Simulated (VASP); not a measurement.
# Bands of Mg₂Ge along high-symmetry lines

Mg₂Ge in the cubic space group Fm3̄m; a = 6.369 Å. These bands were calculated in VASP with the LDA functional (a plane-wave cutoff of 360 eV and 8 × 8 × 8 k-points). Dots are the computed points. Zero is the top of the valence band.

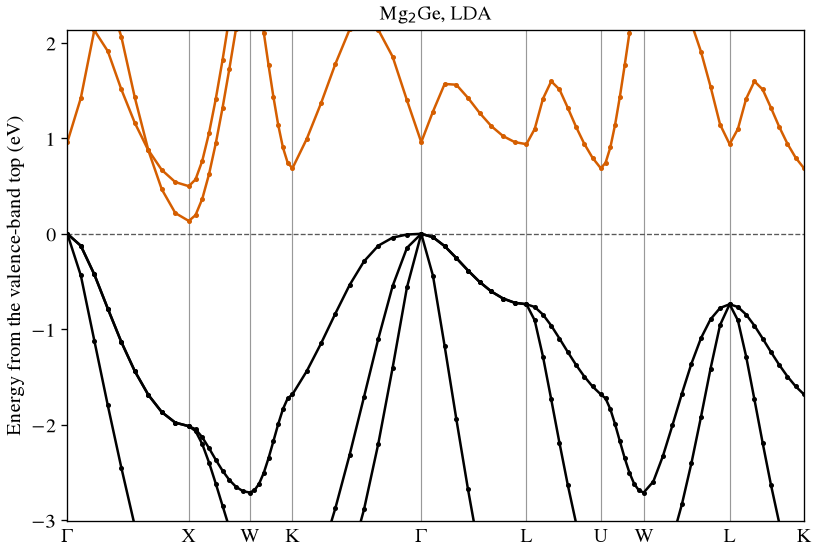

## Exercises

1. Where on the path is the highest filled state?
2. Where is the bottom of the conduction band?
3. Is the gap on this path direct, and how large is it?

## Answers

1. At Γ.
2. At X.
3. Indirect, 0.13 eV; the smallest vertical gap is 0.96 eV.

LDA as a rule gives too small a gap, so the measured one is probably larger. Spin–orbit coupling isn't included.

Run time: 14 s on 4 MPI ranks of Intel Xeon Platinum 8559C (Emerald Rapids), shared host (VASP, SCF and bands, LDA, Mg2Ge, 3 atoms, k-mesh 8×8×8, cutoff 360 eV).
